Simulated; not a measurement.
# Single-point calculation, with input and output: B$_{2}$SiH$_{5}$

System: B$_{2}$SiH$_{5}$, multiplicity 2.
Method: UKS B3LYP-D4/def2-TZVPP.

The geometry comes from this level: PBE0-D4/def2-TZVP.

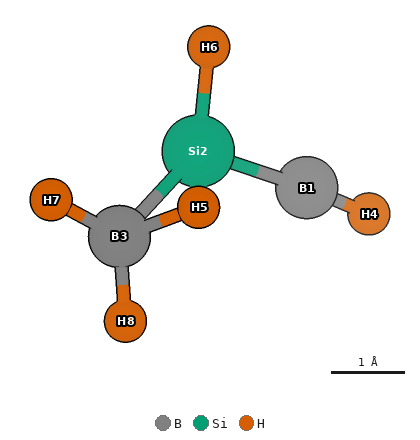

The structure (ball-and-stick view, seen at a tilt; atoms are numbered from 1 in the order of the input). Bond lengths as drawn: B–H 1.18 to 1.31 Å, B–Si 1.90 to 1.92 Å and H–Si 1.49 Å.

## Key numbers

| quantity | value |
| --- | --- |
| outcome | converged |
| total energy | −9309.5743 eV |
| mean-field energy | −9309.3496 eV |
| dispersion energy | −0.2247 eV |
| ⟨S²⟩ | 0.755 |
| SCF solution under orbital rotations | stable |
| hardware | 2 threads of Arm Neoverse V2, 23 GiB of memory available, shared host |
| wall time | 4.5 s (CPU time 8.7 s) |
| peak memory | 0.37 GiB |

## Input
```yaml
crystal:
  periodic: [false, false, false]
  atoms:
    - {symbol: B, position_ang: [-1.229698, 0.415117, -1.110571]}
    - {symbol: Si, position_ang: [-0.143841, 0.164249, 0.423360]}
    - {symbol: B, position_ang: [1.130575, -1.249211, 0.685944]}
    - {symbol: H, position_ang: [-1.966980, 0.478832, -2.031134]}
    - {symbol: H, position_ang: [1.590417, -0.232556, 0.001694]}
    - {symbol: H, position_ang: [0.016083, 1.481250, 1.099427]}
    - {symbol: H, position_ang: [1.661613, -1.269930, 1.756081]}
    - {symbol: H, position_ang: [1.051711, -2.201006, -0.029871]}
basis:
  gaussian: {orbitals: def2-TZVPP}
magnetization: {spin_polarized: true, initial_magnetization: 1}
hamiltonian: {xc: {name: B3LYP}, dispersion: d4}
```

Command:
```bash
dft run in.yaml --threads 2 --pin off --events-out ev --progress --plain --max-ram 4352MiB
```

## Output
```
Functional definition: B3LYP
  name "B3LYP"
  cite "Stephens, Devlin, Chabalowski & Frisch, J. Phys. Chem. 98, 11623 (1994) doi:10.1021/j100096a001"
  cite "Becke, Phys. Rev. A 38, 3098 (1988) doi:10.1103/PhysRevA.38.3098"
  cite "Lee, Yang & Parr, Phys. Rev. B 37, 785 (1988) doi:10.1103/PhysRevB.37.785"
  cite "Vosko, Wilk & Nusair, Can. J. Phys. 58, 1200 (1980) doi:10.1139/p80-159"
  parameter a0 = 0.2
  parameter ax = 0.72
  parameter ac = 0.81
  exchange = (1 - a0 - ax)*slater_x + ax*b88_x + a0*exact_x
  correlation = (1 - ac)*vwn_rpa_c + ac*lyp_c
924 factors; their error is unknown
mean field evaluation 1: about -9304.0621 eV, gradient 2.8e1 eV
mean field evaluation 2: about -9290.8079 eV, gradient 4.7e1 eV
mean field evaluation 4: about -9309.2376 eV, gradient 3.7e0 eV
mean field evaluation 8: about -9309.3445 eV, gradient 1.3e-1 eV
mean field evaluation 16: about -9309.3493 eV, gradient 1.9e-3 eV
mean field evaluation 32: about -9308.8990 eV, gradient 3.1e0 eV
mean field -9309.34931096 eV, -342.1122770740 hartree, gradient 2.0e-5 eV, S^2 0.754504; 2 other end points of the search recorded, 0 dependent functions left out
reference -9309.34958620 eV, -342.1122871889 hartree; 15, 14 occupied and 159, 160 virtual orbitals, 924 factors
Total energy: -9309.57426291 eV, -342.1205439058 hartree
```
